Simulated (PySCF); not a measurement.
# N-Ethylacetamide (C₄H₉NO): NMR shifts at several levels of theory, part 2 of 2

PySCF 2.14.0. Atoms count from 0. The steps go on from the part before.

### 8 Nuclear shieldings: mPW1PW91/pcSseg-1

What the job is given:

```
{"job": {"kind": "nmr", "xc": "mPW1PW91", "basis": "pcSseg-1", "pop": false}, "charge": 0, "multiplicity": 1}
C      2.047858    -0.293133     0.701193
C      1.297956     0.345372    -0.457648
N     -0.062389    -0.121302    -0.589386
C     -1.098759     0.513126     0.025861
C     -2.445373    -0.159856    -0.122655
O     -0.950248     1.536355     0.665098
H      1.553668    -0.050650     1.653685
H      2.086707    -1.389660     0.601667
H      3.082698     0.079267     0.749411
H      1.239589     1.433438    -0.308672
H      1.824759     0.168169    -1.409363
H     -0.235189    -1.000981    -1.056134
H     -2.628402    -0.797399     0.756416
H     -3.222160     0.614787    -0.138746
H     -2.523491    -0.780974    -1.026697
```

Level: GIAO mPW1PW91/pcSseg-1 NMR shielding, non-relativistic, gas phase.

The log of the run:

```text
coarse grid: 12072 points
cycle   1  E = -287.5443242336  dE =  7.235e-01  |g| = 8.630e-01  |ddm| = 3.237e+00
cycle   2  E = -287.0479269404  dE =  4.964e-01  |g| = 1.794e+00  |ddm| = 2.495e+00
cycle   3  E = -287.6863120215  dE = -6.384e-01  |g| = 2.084e-01  |ddm| = 1.958e+00
cycle   4  E = -287.6950697906  dE = -8.758e-03  |g| = 7.892e-02  |ddm| = 2.005e-01
cycle   5  E = -287.6962885325  dE = -1.219e-03  |g| = 2.149e-02  |ddm| = 5.709e-02
cycle   6  E = -287.6963844055  dE = -9.587e-05  |g| = 5.429e-03  |ddm| = 1.672e-02
cycle   7  E = -287.6963905392  dE = -6.134e-06  |g| = 1.018e-03  |ddm| = 4.277e-03
final grid: 115384 points
cycle   8  E = -287.7422878044  dE = -2.770e-05  |g| = 8.525e-03  |ddm| = 2.142e-02
cycle   9  E = -287.7422540678  dE =  3.374e-05  |g| = 1.578e-02  |ddm| = 1.688e-02
cycle  10  E = -287.7423022791  dE = -4.821e-05  |g| = 1.792e-03  |ddm| = 1.203e-02
cycle  11  E = -287.7423029651  dE = -6.859e-07  |g| = 1.108e-04  |ddm| = 1.332e-03
cycle  12  E = -287.7423029676  dE = -2.499e-09  |g| = 6.743e-05  |ddm| = 1.819e-04
cycle  13  E = -287.7423029686  dE = -1.056e-09  |g| = 1.463e-05  |ddm| = 7.015e-05
cycle  14  E = -287.7423029687  dE = -4.911e-11  |g| = 3.655e-06  |ddm| = 1.523e-05
converged SCF energy = -287.7423029687

GIAO shielding tensors (ppm)
atom      isotropic    diamagn.    paramagn.     s11        s22        s33       span
  0 C      165.869     247.342     -81.473    146.817    167.184    183.607     36.789
  1 C      148.470     244.660     -96.190    119.011    156.844    169.554     50.543
  2 N      126.015     331.184    -205.169     22.927    145.599    209.519    186.592
  3 C       14.990     247.618    -232.628    -75.962     26.912     94.021    169.983
  4 C      159.634     249.616     -89.982    135.258    153.794    189.850     54.592
  5 O      -84.466     403.298    -487.764   -406.628   -201.300    354.530    761.158
  6 H       29.939      30.505      -0.565     25.850     29.243     34.726      8.876
  7 H       30.548      30.056       0.492     26.784     28.821     36.038      9.255
  8 H       30.477      28.093       2.384     26.319     27.446     37.668     11.349
  9 H       27.335      30.772      -3.437     23.144     27.402     31.459      8.315
 10 H       28.973      29.880      -0.907     23.006     28.681     35.231     12.225
 11 H       26.844      36.772      -9.928     21.170     29.417     29.944      8.773
 12 H       29.244      28.742       0.502     26.434     27.380     33.916      7.482
 13 H       29.482      27.343       2.139     25.842     27.815     34.789      8.947
 14 H       29.967      29.711       0.256     25.903     29.762     34.235      8.331
```

Run time: 7.5 s. Hardware: 1 thread of AMD EPYC 9B45, shared host; peak memory 0.72 GiB.

This run: δ C3 168.6, C1 35.1, C4 23.9, C0 17.7, H11 4.47, H9 3.16 ppm (means over like atoms).

### 9 Run by run: NMR shifts

Shifts (ppm) of some atoms, chosen among heavy atoms and hydrogens apart, means over like atoms, with basis size and wall time:

```tsv
run	C3	C1	C4	H11	H9	N2	O5	functions	time
KT2/pcSseg-1	156.3	36.4	22.2	4.49	3.25	137.8	387.8	147	13 s
KT3/pcSseg-1	154.3	36.8	22.2	4.53	3.24	134.6	384.9	147	13 s
B97-D/pcSseg-1	160.0	36.7	23.2	4.58	3.24	139.4	398.0	147	12 s
B3LYP/pcSseg-1	169.1	36.1	23.9	4.47	3.19	142.8	422.5	147	7.4 s
PBE0/pcSseg-1	168.3	35.0	23.7	4.49	3.17	138.8	418.3	147	7.3 s
mPW1PW91/pcSseg-1	168.6	35.1	23.9	4.47	3.16	138.2	417.8	147	7.5 s
measured	–	34.4	–	–	3.26	–	–	–	–
```

Measured: solution, not stated per compound (mostly CDCl3 or CCl4); Pretsch, Buehlmann, Badertscher, Structure Determination of Organic Compounds, 4th ed. (2009).

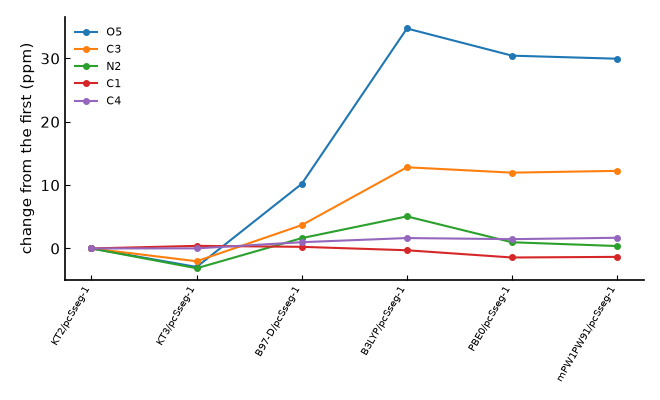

How five of the tabulated atoms move from run to run.

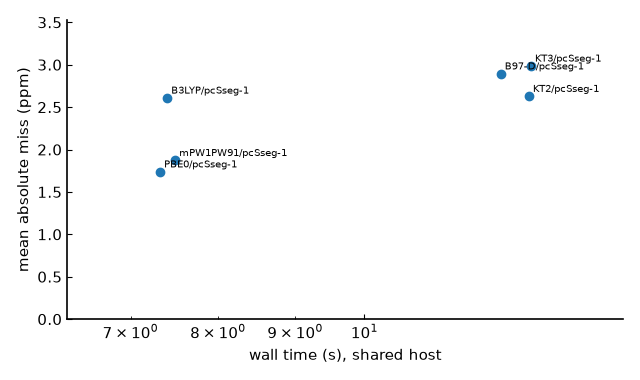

Cost against miss for the 2 measured 13C shifts.

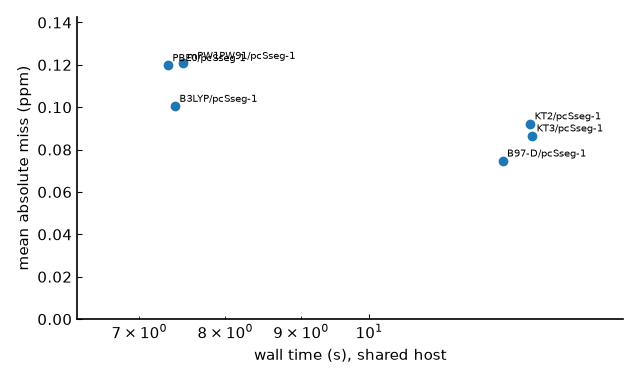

Cost against miss for the 2 measured 1H shifts.

### 10 Results

This closing draws on all 2 parts.

| quantity | value |
| --- | --- |
| point group | C1 |
| rotational constants (main isotopes) | 7.32, 2.14, 1.91 GHz |
| 13C shifts against TMS (KT2/pcSseg-1) | 156.3, 36.4, 22.2, 17.9 ppm |
| 1H shifts against TMS (KT2/pcSseg-1, means over atoms taken as alike) | 4.49, 3.25, 1.70, 0.97 ppm |
| 15N shifts against NH3 (KT2/pcSseg-1) | 137.8 ppm |
| 17O shifts against H2O (KT2/pcSseg-1) | 387.8 ppm |
| measured, and computed on the same scale | C1 δ 34.4, 36.4; C0 δ 14.6, 17.9; H9 δ 3.26, 3.25; H6 δ 1.14, 0.97 ppm |
| range of the shift of O5 | 384.9 to 422.5 ppm |

Single values in the summary come from the first run of each kind that ended normally (KT2/pcSseg-1), which need not be the best level. The start was shaken at random, so part of the energy gained undoes that. The optimisation took 11 steps and gained 1.103 eV; among the close pairs (by a distance rule), C3–C4 changed most, from 1.614 to 1.513 Å. At KT2/pcSseg-1: Shielding is most anisotropic at O5 (span 691 ppm, paramagnetic term -461 ppm). Against the measured 13C shifts the unscaled results are off by 2.6 ppm on average (signed mean +2.6, 2 signals). Against the measured 1H shifts the unscaled results are off by 0.09 ppm on average (signed mean -0.09, 2 signals). Vibration, temperature and solvent are missing from the calculation, and it holds one conformer, so part of the miss against the measured shifts is not the functional's. Across the 6 runs the shift of O5 moves most, between 384.9 (KT3/pcSseg-1) and 422.5 ppm (B3LYP/pcSseg-1). For the 2 measured 13C shifts, PBE0/pcSseg-1 misses least (1.7 ppm, 7.3 s) and KT3/pcSseg-1 most (3.0 ppm, 13 s). For the 2 measured 1H shifts, B97-D/pcSseg-1 misses least (0.07 ppm, 12 s) and mPW1PW91/pcSseg-1 most (0.12 ppm, 7.5 s); the quickest, PBE0/pcSseg-1, misses by 0.12 ppm in 7.3 s. One molecule ranks no method: errors cancel, and vibration and temperature are missing from all runs.
